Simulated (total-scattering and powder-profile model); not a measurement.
# The size of a SrMgH₄ particle from small-angle scattering

A sphere 2 nm across, with 326 atoms, was cut from crystalline SrMgH₄, and its scattering of X-rays was summed over all pairs of atoms. It lies in vacuum.

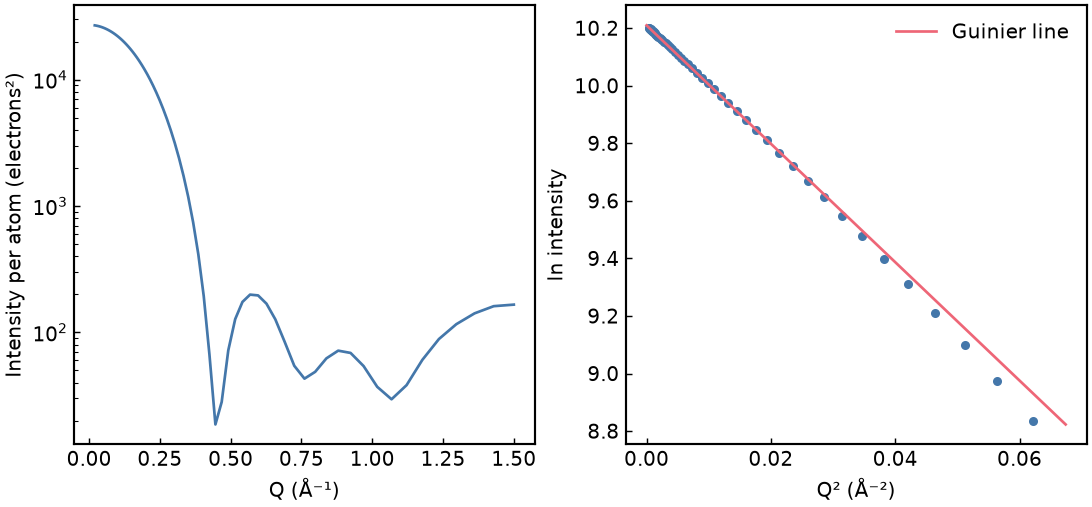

At small Q the intensity follows exp(−Q²R_g²/3). The slope of ln I against Q² is −20.6 Å², so R_g = √(3 × 20.6) = 7.9 Å; the atoms' positions give 7.7 Å. For a smooth sphere R_g = √(3/5) R, 7.7 Å for the radius of 10 Å. The first minimum, at 0.45 Å⁻¹, tells the size too: a sphere has it where QR = 4.49, so R = 9.9 Å. The run says nothing on whether this crystal structure is the stable one.

Values given without a source come from calculations.
